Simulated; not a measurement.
# SiC (P6_3mc): C_i (6-fold void), q = −1

Wanted: the geometry of C_i (6-fold void) at charge −1 in SiC (P6_3mc), and the states that it brings. We take a cell of 108 host atoms with 1 C put in.

Calculated with an electronic-structure code; plane-wave PAW DFT, r2SCAN; relaxation and single points of a defect supercell at fixed charge in a uniform background.

### Step 1. Starting point

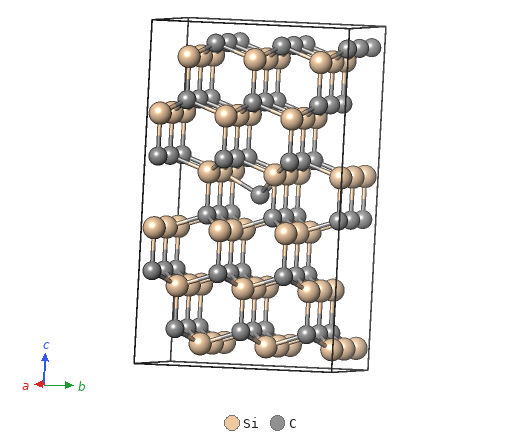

Start, viewed slightly off an axis; silicon light orange, carbon grey.

The cell holds 109 atoms: 54 Si and 55 C. Cell: a = 9.236 Å, b = 9.236 Å, c = 15.108 Å, α = 90.0°, β = 90.0°, γ = 120.0°. It derives from SiC (space group P6_3mc). Nearest the centre at fractional (0.111, 0.222, 0.437): C109 at 0.00 Å, Si5 at 2.01 Å, Si53 at 2.01 Å, Si17 at 2.01 Å, C8 at 2.01 Å, C56 at 2.01 Å, C20 at 2.01 Å, Si74 at 2.37 Å. The cell carries charge −1.

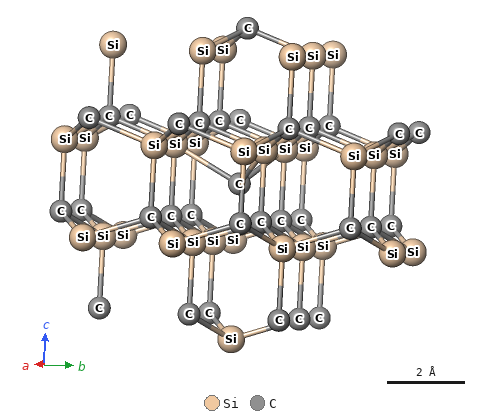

The atoms within 5 Å of the centre.

Screening for the image-charge correction: ε∞ = (7.09, 7.09, 7.35), ε0 = (10.43, 10.43, 10.95), computed on the host (DFPT, PBEsol, on the r2SCAN cell), and a cell off the functional's own equilibrium shifts the ionic part.

The cell's shortest repeat is 9.2 Å.

The run is spin-polarised, with the moment locked to 1 μB.

### Step 2. Geometry, r2SCAN

Random displacements of about 0.05 Å break the site symmetry at the start, so that the relaxation can reach a distorted minimum if there is one. Forces are taken at one point at (¼, ¼, ¼). The cell holds 1 electron more than the neutral one, with a uniform background that keeps it neutral on the whole. The electron count is odd, so at least one spin is unpaired; this run locks the moment at 1 μB.

Contents of qm1_M1.relax/input.yaml:

```yaml
crystal:
  lattice:
    - [9.23599493, 0.0, 0.0]
    - [-4.61799746, 7.99860624, 0.0]
    - [0.0, 0.0, 15.1078644]
  atoms:
    - { symbol: Si, position: [0.11111111, 0.22222222, 0.8329854] }
    - { symbol: Si, position: [0.22222222, 0.11111111, 0.3329854] }
    - { symbol: Si, position: [0.22222222, 0.11111111, 0.66650102] }
    - { symbol: Si, position: [0.11111111, 0.22222222, 0.16650102] }
    - { symbol: Si, position: [0.0, 0.0, 0.49972248] }
[... 2 atom lines left out ...]
    - { symbol: C, position: [0.0, 0.0, 0.37436694] }
    - { symbol: C, position: [0.11111111, 0.22222222, 0.70799668] }
    - { symbol: C, position: [0.22222222, 0.11111111, 0.20799668] }
    - { symbol: C, position: [0.22222222, 0.11111111, 0.54152848] }
[... 2 atom lines left out ...]
    - { symbol: Si, position: [0.22222222, 0.44444444, 0.3329854] }
    - { symbol: Si, position: [0.22222222, 0.44444444, 0.66650102] }
[... 1 atom line left out ...]
    - { symbol: Si, position: [0.0, 0.33333333, 0.49972248] }
[... 2 atom lines left out ...]
    - { symbol: C, position: [0.0, 0.33333333, 0.37436694] }
[... 1 atom line left out ...]
    - { symbol: C, position: [0.22222222, 0.44444444, 0.20799668] }
    - { symbol: C, position: [0.22222222, 0.44444444, 0.54152848] }
[... 2 atom lines left out ...]
    - { symbol: Si, position: [0.22222222, 0.77777778, 0.3329854] }
[... 2 atom lines left out ...]
    - { symbol: Si, position: [0.0, 0.66666667, 0.49972248] }
[... 2 atom lines left out ...]
    - { symbol: C, position: [0.0, 0.66666667, 0.37436694] }
[... 2 atom lines left out ...]
    - { symbol: C, position: [0.22222222, 0.77777778, 0.54152848] }
[... 2 atom lines left out ...]
    - { symbol: Si, position: [0.55555556, 0.11111111, 0.3329854] }
[... 2 atom lines left out ...]
    - { symbol: Si, position: [0.33333333, 0.0, 0.49972248] }
[... 2 atom lines left out ...]
    - { symbol: C, position: [0.33333333, 0.0, 0.37436694] }
[... 2 atom lines left out ...]
    - { symbol: C, position: [0.55555556, 0.11111111, 0.54152848] }
[... 2 atom lines left out ...]
    - { symbol: Si, position: [0.55555556, 0.44444444, 0.3329854] }
[... 2 atom lines left out ...]
    - { symbol: Si, position: [0.33333333, 0.33333333, 0.49972248] }
[... 2 atom lines left out ...]
    - { symbol: C, position: [0.33333333, 0.33333333, 0.37436694] }
[... 2 atom lines left out ...]
    - { symbol: C, position: [0.55555556, 0.44444444, 0.54152848] }
[... 2 atom lines left out ...]
    - { symbol: Si, position: [0.55555556, 0.77777778, 0.3329854] }
[... 2 atom lines left out ...]
    - { symbol: Si, position: [0.33333333, 0.66666667, 0.49972248] }
[... 2 atom lines left out ...]
    - { symbol: C, position: [0.33333333, 0.66666667, 0.37436694] }
[... 2 atom lines left out ...]
    - { symbol: C, position: [0.55555556, 0.77777778, 0.54152848] }
[... 2 atom lines left out ...]
    - { symbol: Si, position: [0.88888889, 0.11111111, 0.3329854] }
    - { symbol: Si, position: [0.88888889, 0.11111111, 0.66650102] }
[... 1 atom line left out ...]
    - { symbol: Si, position: [0.66666667, 0.0, 0.49972248] }
[... 2 atom lines left out ...]
    - { symbol: C, position: [0.66666667, 0.0, 0.37436694] }
[... 1 atom line left out ...]
    - { symbol: C, position: [0.88888889, 0.11111111, 0.20799668] }
    - { symbol: C, position: [0.88888889, 0.11111111, 0.54152848] }
[... 2 atom lines left out ...]
    - { symbol: Si, position: [0.88888889, 0.44444444, 0.3329854] }
[... 2 atom lines left out ...]
    - { symbol: Si, position: [0.66666667, 0.33333333, 0.49972248] }
[... 2 atom lines left out ...]
    - { symbol: C, position: [0.66666667, 0.33333333, 0.37436694] }
[... 2 atom lines left out ...]
    - { symbol: C, position: [0.88888889, 0.44444444, 0.54152848] }
[... 2 atom lines left out ...]
    - { symbol: Si, position: [0.88888889, 0.77777778, 0.3329854] }
[... 2 atom lines left out ...]
    - { symbol: Si, position: [0.66666667, 0.66666667, 0.49972248] }
[... 2 atom lines left out ...]
    - { symbol: C, position: [0.66666667, 0.66666667, 0.37436694] }
[... 2 atom lines left out ...]
    - { symbol: C, position: [0.88888889, 0.77777778, 0.54152848] }
[... 1 atom line left out ...]
    - { symbol: C, position: [0.111111, 0.222222, 0.437048] }
  host:
    repeats: [3, 3, 1]
    atoms:
      - { symbol: Si, position: [0.33333333, 0.66666667, 0.8329854] }
      - { symbol: Si, position: [0.66666667, 0.33333333, 0.3329854] }
      # ... 10 more atoms of the perfect host
total_charge: -1
basis:
  ecutwfc: 500
  xc_grid: 2
hamiltonian:
  xc: r2scan
  pseudopotentials: { kind: paw, paw: { folder: soft_1 } }
kpoints:
  mp_grid: { grid: [1, 1, 1], shift: [0.25, 0.25, 0.25] }
magnetization:
  spin_polarized: true
  initial_magnetization: 1
  spin_locking: { lock_magnetization: hard }
scf:
  occupations: { method: fixed }
  max_iter: 80
output:
  forces: true
  charged_corrections:
    epsilon: [7.09, 7.09, 7.35]
    static_epsilon: [10.43, 10.43, 10.95]
    defect_position: [0.111111, 0.222222, 0.437048]
relax:
  f_tol: 0.02
  max_steps: 80
  random_displacement: { amplitude: 0.05, seed: 8853 }
checkpoint:
  write: "../qm1_M1.relax.run"
  compress: false
  write_wavefunctions: true
  write_every: 100000
```

Command:

```
dft run input.yaml --threads 4 --pin off --max-ram 15073MiB --backend cpu --events-out ev --progress --plain --runs-dir out
```

Numbers of over 12 decimals in the logs are rounded to 6 here.

The log of the run:

```text
[... repeated set-up lines and file paths are left out, and long positions are rounded to six places ...]
Warning: This run holds its total moment fixed (magnetization.spin_locking.lock_magnetization: hard) and mixes its density by anderson or broyden (scf.mixing.algorithm, typed or taken by auto). [...]
Engine: dft, aarch64-unknown-linux-gnu
Pseudopotentials: kind: paw
Pseudopotential: Si, paw, valence charge 4, recommended cutoff 500 eV (meta_gga), soft_1/Si.paw
Pseudopotential: C, paw, valence charge 4, recommended cutoff 500 eV (meta_gga), soft_1/C.paw
Functional definition: r2SCAN
  parameter k0 = 0.174
  parameter k1 = 0.065
  parameter a1 = 4.9479
  exchange = r2scan_x(k0 = k0, k1 = k1, a1 = a1)
  correlation = r2scan_c
Crystal: 109 atoms, lattice volume = 1116.095 Å³
Basis set: ecut = 500 eV, 28399 PW (Γ), exchange–correlation on 144×144×240 points (8 copies of the dense FFT grid, shifted against one another)
Bands: 328, of which v1, the nominal top of the filled ones, is band 219 counted from 1 (218 counted from 0)
Symmetry: 1 space group operations
k-points: 1
Non-local potential: Si, projectors of the file, l = 0: 2, l = 1: 2, l = 2: 1
Non-local potential: C, projectors of the file, l = 0: 2, l = 1: 2, l = 2: 1
PAW form: soft (Blöchl's): semilocal exchange-correlation on the pseudo side does not see the compensation charge
PAW frozen core: Si, regenerated for the run's functional (the file was generated under x = pbe(κ = 0.804, μ = 0.219515), c = pbe(β = 0.066725))
PAW frozen core: C, regenerated for the run's functional (the file was generated under x = pbe(κ = 0.804, μ = 0.219515), c = pbe(β = 0.066725))
PAW one-centre angular grid: Si, 302 points (default); XC on 160 Gauss nodes
PAW one-centre angular grid: C, 302 points (default); XC on 219 of its mesh's 2255 points in the sphere
Initial density: superposition of atomic densities (chi_scale 0.1, normalization cell)
Starting moments: Σ|m| = 1 μB on 109 of 109 sites
Initial wavefunctions: pseudopotential atomic-orbital guess
Functional: x = r2scan, c = r2scan; τ floored in thin density (d = 2e-4 eV/Å³)
SCF iter   1: F=—  HF=-48432.471696 eV  |F-HF|=—  |Δ(HF+E_count)|=         —  Δρ=7.19e-2 (↑7.19e-2 ↓7.14e-2)  dr2=2.84e2  dr2_τ=7.49e0  dr2_m=1.55e-1  M=1.000 μB ∫|m|=1.010 μB  β_m=1.20  ethr=3.10e-3  ⟨swp⟩=5.0  Hψ=2248  notcnv=0  defer=210
preconditioner: auto → Resta (q_TF=auto, 2.334 Å⁻¹)  ε∞=3.9  [insulator: Δε(μ)=0.217 eV  Ē_g=13.713 eV  n_scr=244 (ndim 8)  ℏωp=23.2 eV  f_vac=0.000  ε∞_Penn≈3.9]
spin=Collinear: Resta preconditioning applied to the charge; magnetization (m = ρ↑ − ρ↓) channel mixes plain (no charge-response kernel on spin).
SCF iter   2: F=—  HF=-48377.287112 eV  |F-HF|=—  |Δ(HF+E_count)|=    5.52e1  Δρ=4.16e-2 (↑4.16e-2 ↓4.16e-2)  dr2=9.21e1  dr2_τ=3.84e-1  dr2_m=5.68e-3  M=1.000 μB ∫|m|=1.220 μB  β_m=1.20  ethr=3.10e-3  ⟨swp⟩=3.0  Hψ=1129  notcnv=0  defer=212  κ⁻¹=1.0e0(r=1)
SCF iter   3: F=—  HF=-48360.525050 eV  |F-HF|=—  |Δ(HF+E_count)|=    1.68e1  Δρ=1.59e-2 (↑1.58e-2 ↓1.59e-2)  dr2=8.74e0  dr2_τ=3.49e-2  dr2_m=1.17e-2  M=1.000 μB ∫|m|=1.577 μB  β_m=1.20  ethr=3.10e-3  ⟨swp⟩=3.0  Hψ=910  notcnv=0  defer=211  κ⁻¹=6.1e-2(r=2)
SCF iter   4: F=—  HF=-48361.153606 eV  |F-HF|=—  |Δ(HF+E_count)|=   6.29e-1  Δρ=1.07e-2 (↑1.07e-2 ↓1.06e-2)  dr2=3.06e0  dr2_τ=2.39e-2  dr2_m=2.81e-3  M=1.000 μB ∫|m|=1.618 μB  β_m=1.20  ethr=2.00e-3  ⟨swp⟩=3.0  Hψ=681  notcnv=0  defer=213  κ⁻¹=2.5e-2(r=3)
SCF iter   5: F=—  HF=-48361.463396 eV  |F-HF|=—  |Δ(HF+E_count)|=   3.10e-1  Δρ=6.99e-3 (↑6.99e-3 ↓6.99e-3)  dr2=1.25e0  dr2_τ=7.47e-3  dr2_m=4.17e-3  M=1.000 μB ∫|m|=1.764 μB  β_m=1.20  ethr=7.01e-4  ⟨swp⟩=2.5  Hψ=456  notcnv=0  defer=215  κ⁻¹=2.9e-3(r=4)
SCF iter   6: F=—  HF=-48361.728859 eV  |F-HF|=—  |Δ(HF+E_count)|=   2.65e-1  Δρ=1.52e-3 (↑1.52e-3 ↓1.34e-3)  dr2=6.06e-2  dr2_τ=5.07e-4  dr2_m=2.65e-3  M=1.000 μB ∫|m|=2.143 μB  β_m=1.20  ethr=2.86e-4  ⟨swp⟩=3.0  Hψ=899  notcnv=0  defer=215  κ⁻¹=1.4e-4(r=5)
SCF iter   7: F=—  HF=-48361.739901 eV  |F-HF|=—  |Δ(HF+E_count)|=   1.10e-2  Δρ=1.16e-3 (↑1.16e-3 ↓1.01e-3)  dr2=3.85e-2  dr2_τ=2.21e-4  dr2_m=1.03e-3  M=1.000 μB ∫|m|=2.175 μB  β_m=1.20  ethr=1.39e-5  ⟨swp⟩=3.0  Hψ=896  notcnv=0  defer=215  κ⁻¹=3.7e-5(r=6)
SCF iter   8: F=—  HF=-48361.747485 eV  |F-HF|=—  |Δ(HF+E_count)|=   7.58e-3  Δρ=5.75e-4 (↑5.75e-4 ↓4.46e-4)  dr2=5.55e-3  dr2_τ=5.69e-5  dr2_m=6.31e-4  M=1.000 μB ∫|m|=2.212 μB  β_m=1.20  ethr=8.81e-6  ⟨swp⟩=4.0  Hψ=901  notcnv=0  defer=215  κ⁻¹=9.4e-6(r=7)
SCF iter   9: F=—  HF=-48361.752255 eV  |F-HF|=—  |Δ(HF+E_count)|=   4.77e-3  Δρ=3.03e-4 (↑2.33e-4 ↓3.03e-4)  dr2=3.25e-3  dr2_τ=3.02e-5  dr2_m=2.14e-4  M=1.000 μB ∫|m|=2.190 μB  β_m=1.20  ethr=1.27e-6  ⟨swp⟩=3.0  Hψ=1110  notcnv=0  defer=215  κ⁻¹=4.6e-6(r=8)
SCF iter  10: F=—  HF=-48361.753240 eV  |F-HF|=—  |Δ(HF+E_count)|=   9.85e-4  Δρ=1.68e-4 (↑1.68e-4 ↓1.51e-4)  dr2=6.27e-4  dr2_τ=5.53e-6  dr2_m=5.73e-5  M=1.000 μB ∫|m|=2.189 μB  β_m=1.20  ethr=7.44e-7  ⟨swp⟩=3.0  Hψ=896  notcnv=0  defer=215  κ⁻¹=2.5e-6(r=8)
[...]
relax step  20: F+E_penalty+E_count = -48369.15771523 eV  Δ(F+E_penalty+E_count) = +3.895e-5 eV  max|allowed force component| = 2.650e-2 eV/Å  Δτ_max = 0.0050 Å  (8 SCF iters, rejected (line search))
[...]
relax step  21: F+E_penalty+E_count = -48369.15813458 eV  Δ(F+E_penalty+E_count) = -3.804e-4 eV  max|allowed force component| = 5.427e-3 eV/Å  Δτ_max = 0.0022 Å  (8 SCF iters, accepted)
NSCF: frozen V_eff on 1 k-points
the band table was solved once a step of the walk had ended and its energy, with any forces and stress, was formed, with the checks that follow a solve (3439 applications of the Hamiltonian). They found nothing against the state; [...]
iter 1 solved again at ethr=1.43e-12 eV; its pass at ethr=3.10e-3 eV (dr2=6.25e-9 eV) is discarded
SCF iter   1: F=—  HF=-48369.158135 eV  |F-HF|=—  |Δ(HF+E_count)|=         —  Δρ=4.89e-7 (↑4.89e-7 ↓4.43e-7)  dr2=6.23e-9  dr2_τ=3.69e-11  dr2_m=7.36e-11  M=1.000 μB ∫|m|=1.161 μB  β_m=1.20  ethr=1.43e-12  ⟨swp⟩=3.0  Hψ=2288  notcnv=0
SCF iter   2: F=-48369.158135 eV  HF=-48369.158135 eV  |F-HF|=1.71e-9  |Δ(HF+E_count)|=   1.47e-9  Δρ=3.40e-7 (↑3.40e-7 ↓3.23e-7)  dr2=3.07e-9  dr2_τ=1.76e-11  dr2_m=1.35e-11  M=1.000 μB ∫|m|=1.161 μB  ethr=1.43e-12  ⟨swp⟩=2.5  Hψ=1103  notcnv=0
SCF 22 converged in 2 iterations: F = -48369.158135 eV  dr2 = 3.07e-9
NSCF: frozen V_eff on 1 k-points
the band table was solved once a step of the walk had ended and its energy, with any forces and stress, was formed, with the checks that follow a solve (2126 applications of the Hamiltonian). They found nothing against the state; [...]
SCF converged after 2 iterations
Stability not checked: this state was not tested for a lower state beside it, because the mixer in use, unlike msr1, does not test its closes by its own steps (another_mixer; see scf.mixing.algorithm and scf.lower_state_search)
Magnetization: 1.0000 μB (219.0000 up, 218.0000 down)
Absolute magnetization: 1.1641 μB (∫|ρ↑−ρ↓|, with the PAW one-centre terms)
Spin contamination: 0.0070 ħ² per cell (⟨S²⟩ above its minimum at these occupations)
Per-site moments (μB) at R_I (Å): [(0.000412745, 0.776395), (0.0055432, 0.783118), (0.013387, 0.731773), [... 106 left out ...]
Free energy (F): -48369.158135 eV
Harris-Foulkes:  -48369.158135 eV  (|F-HF|=1.71e-9)
Internal energy: -48369.158135 eV  (E = F + TS)
E sigma→0 (E₀):  -48369.158135 eV
Fermi energy:    11.221727 (↑ 11.108426, ↓ 11.221727) eV
--- Per-component energies (eV) ---
  E_band       = 1411.018240
  E_kinetic    = 7343.317207
  E_local      = -5272.051394  (includes V_loc(G=0)·N_el)
  E_nonlocal   = 2411.323278
  E_hartree    = 1798.086219
  E_xc         = -5543.599654
  E_vxc        = -6453.255098  (∫ρ·V_xc dr)
  E_paw        = -33578.610543  (= ΣΔE_a)
  E_vpaw       = -515.366892  (= ΣTr[D̂ρ^β])
  E_aug_tail   = 0.000805  (compensation charges beyond the density's cutoff)
  E_vtau       = 300.877994  (kinetic-family band-sum trace: ∫τ·v_τ [+ j·A + Jᵃ·Aᵃ] dr)
  E_ewald      = -15522.134102
  E_core_change = -5.489951  (= ΣΔE_core)
  E_smearing   = -0.000000  (= −TS)
  E_closure    = -0.000000  (closes the sum)
  E_deformation_potential = -18.190943  (in the stress; not in F)
  Σ components = -48369.158135   (vs F -48369.158135, Δ=0.00e0)
--- Forces (eV/Å), atoms counted from 1 ---
  atom   1  Si    -0.00007130     0.00065921    -0.00036609
  atom   2  Si     0.00018773     0.00119672     0.00251271
  [... 2 atoms left out ...]
  atom   5  Si    -0.00379878    -0.00080065     0.00117329
  [... 2 atoms left out ...]
  atom   8  C     -0.00286844    -0.00157136    -0.00014881
  [... 5 atoms left out ...]
  atom  14  Si     0.00046547    -0.00005960    -0.00070329
  [... 2 atoms left out ...]
  atom  17  Si     0.00023705     0.00003984    -0.00148398
  [... 2 atoms left out ...]
  atom  20  C     -0.00071230     0.00085727     0.00146295
  [... 32 atoms left out ...]
  atom  53  Si     0.00144256     0.00156869    -0.00099050
  [... 2 atoms left out ...]
  atom  56  C      0.00009182     0.00161852     0.00008033
  [... 17 atoms left out ...]
  atom  74  Si    -0.00066250    -0.00067466    -0.00115423
  [... 34 atoms left out ...]
  atom 109  C      0.00543690    -0.00444880    -0.00465952
  max |Σ_I F_I| component: 2.88e-3 eV/Å
--- Charged-cell corrections in eV (Makov–Payne, q = -1.000 e, ε = [10.430, 10.430, 10.950]) ---
  F (periodic)     = -48369.158135  (uncorrected; the corrections below are reported, never added to it)
  E_corr1          = +0.166523  (monopole, q²α_M/2ε̄L, of the cell on which ε is isotropic)
  F Makov-Payne    = -48368.991612  (F + E_corr1; no measured alignment; for a localised charge, not one spread in a band: unchecked)
  no potential alignment in this run, which stands beside a crystal: run the host's input off dft write-host-input, and read the two finished runs by dft place-levels (neither reads a slab, a wire or a sheet, whose cell leaves a vacuum)
--- Band table (eV) ---
  k-point 0 ↑: bands = ["-6.7192", "-6.3656", "-6.0665", "-5.9557", [... 320 left out ...] "18.1859", "18.1978", "18.2508", "18.2735"]
  k-point 0 ↓: bands = ["-6.5415", "-6.3099", "-6.0415", "-5.9519", [... 320 left out ...] "18.1957", "18.2088", "18.2636", "18.2868"]
--- Relaxed structure (21 steps of the walk, 17 accepted, 0 SCFs on fresh bases) ---
  F+E_penalty+E_count = -48369.15813458 eV   max|allowed force component| = 5.427e-3 eV/Å
  atoms:
    - { symbol: Si, position: [0.111797, 0.221618, 0.832298] }
    - { symbol: Si, position: [0.213594, 0.114110, 0.340482] }
    [... 2 atoms left out ...]
    - { symbol: Si, position: [-0.045491, -0.019662, 0.487398] }
    [... 2 atoms left out ...]
    - { symbol: C, position: [-0.023486, -0.010024, 0.363217] }
    [... 5 atoms left out ...]
    - { symbol: Si, position: [0.222343, 0.446993, 0.331720] }
    [... 2 atoms left out ...]
    - { symbol: Si, position: [0.000310, 0.331290, 0.498515] }
    [... 2 atoms left out ...]
    - { symbol: C, position: [-0.001839, 0.332797, 0.372814] }
    [... 32 atoms left out ...]
    - { symbol: Si, position: [0.334735, 0.336130, 0.497055] }
    [... 2 atoms left out ...]
    - { symbol: C, position: [0.339711, 0.344811, 0.369549] }
    [... 17 atoms left out ...]
    - { symbol: Si, position: [0.879804, 0.111150, 0.328302] }
    [... 34 atoms left out ...]
    - { symbol: C, position: [0.160424, 0.123513, 0.494009] }
```

Wall time 23 min (4 threads of Arm Neoverse V2, shared host); peak memory 5.3 GiB.

The steps of the relaxation:

```csv
step,energy less that of the first step (eV),largest force component (eV/Å)
1,0.0000,2.3453
2,-3.0547,1.5739
3,-4.3226,0.8473
4,-4.7126,1.9570
5,-5.4282,1.6956
6,-5.9587,0.8271
7,-6.2343,1.5849
8,-6.4587,1.1333
9,-6.5759,0.8881
10,-6.8580,0.9144
11,-6.9493,1.4082
12,-7.2973,0.8338
13,-7.3703,0.3409
14,-7.1543,1.6528
15,-7.3337,1.3636
16,-7.4024,0.0878
17,-7.4030,0.0374
18,-7.4029,0.0266
19,-7.4030,0.0374
20,-7.4029,0.0265
21,-7.4033,0.0054
```

Relaxation steps 14, 15, 18, 20 were tried and not accepted.

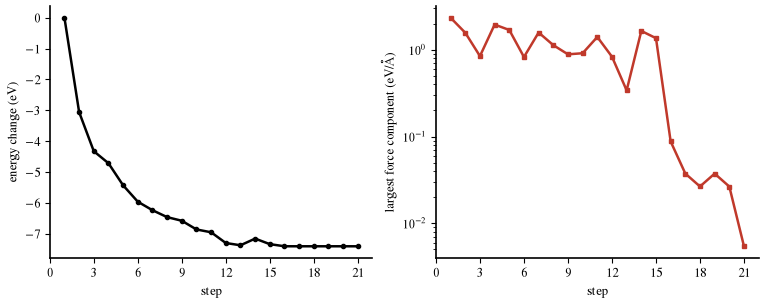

Energy and largest force along the relaxation.

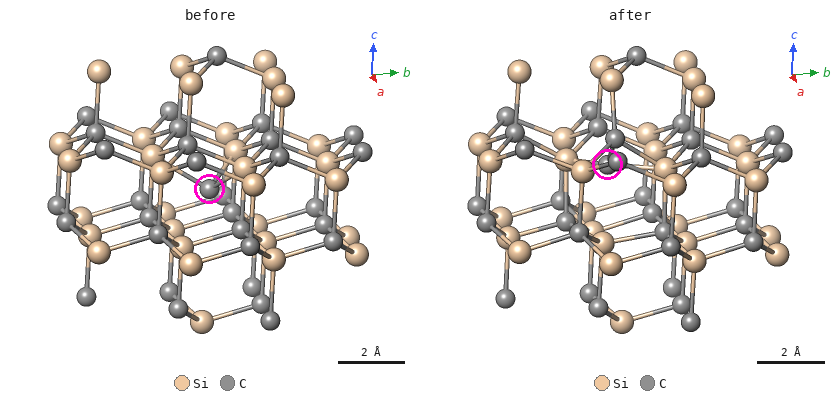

Before and after: the atoms that start within 5 Å of the centre. C109, which moves most, is ringed if it is among them.

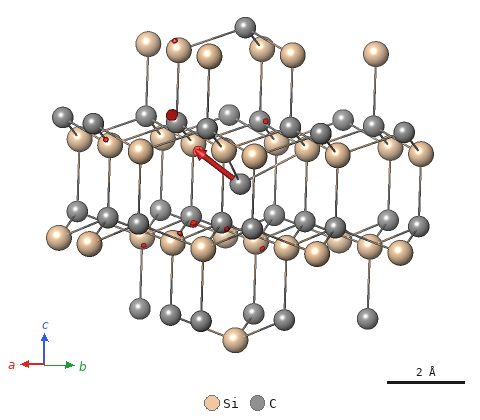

Displacements in the relaxation from the typed sites near the centre, scaled, the mean shift taken out; the longest in the cell stands for 1.48 Å.

The atoms that moved most (Å, from the sites as typed, ahead of the random displacement, the mean shift of all atoms taken out):

```csv
atom,dx,dy,dz,length
C109,0.910,-0.787,0.862,1.480
C11,0.408,0.179,0.264,0.518
Si5,-0.331,-0.154,-0.185,0.409
C8,-0.172,-0.077,-0.167,0.252
Si2,-0.095,0.027,0.115,0.151
Si3,0.080,0.009,0.111,0.137
C56,0.005,0.095,-0.071,0.119
Si74,-0.085,0.003,-0.069,0.110
```

The largest force component ends at 0.0054 eV/Å, within the tolerance of 0.02 eV/Å. The energy fell by 7.40 eV, counted from the randomly displaced start.

Neighbours of C109 at the end:

```
atom  distance (Å)
 C11         1.429
 Si5         1.691
Si53         1.813
 Si2         2.381
Si41         2.452
  C8         2.493
 C83         2.659
 C56         2.659
```

Among the bonds that opened: C11–Si5 1.89 to 2.80 Å.

Among the atoms that came to bonding distance: C11–C109 1.43 Å (from 2.38).

(Continued in part 2 of 2.)

[Logs are printed without paths, hosts, clocks, repeated set-up lines and the standing remarks that a program may print on its own settings, such as how far it seeks lower states.]

[Hosts, paths, dates, database ids (printed as entryN), source tags and the programs' standing remarks are cut or masked in the printed files.]

[A defect's name tells the site on which it was built; relaxed atoms can leave that site.]

[For some hosts the program warned that the k-mesh of the response run may be too coarse for force constants and the static dielectric constant; such warnings are not shown here.]
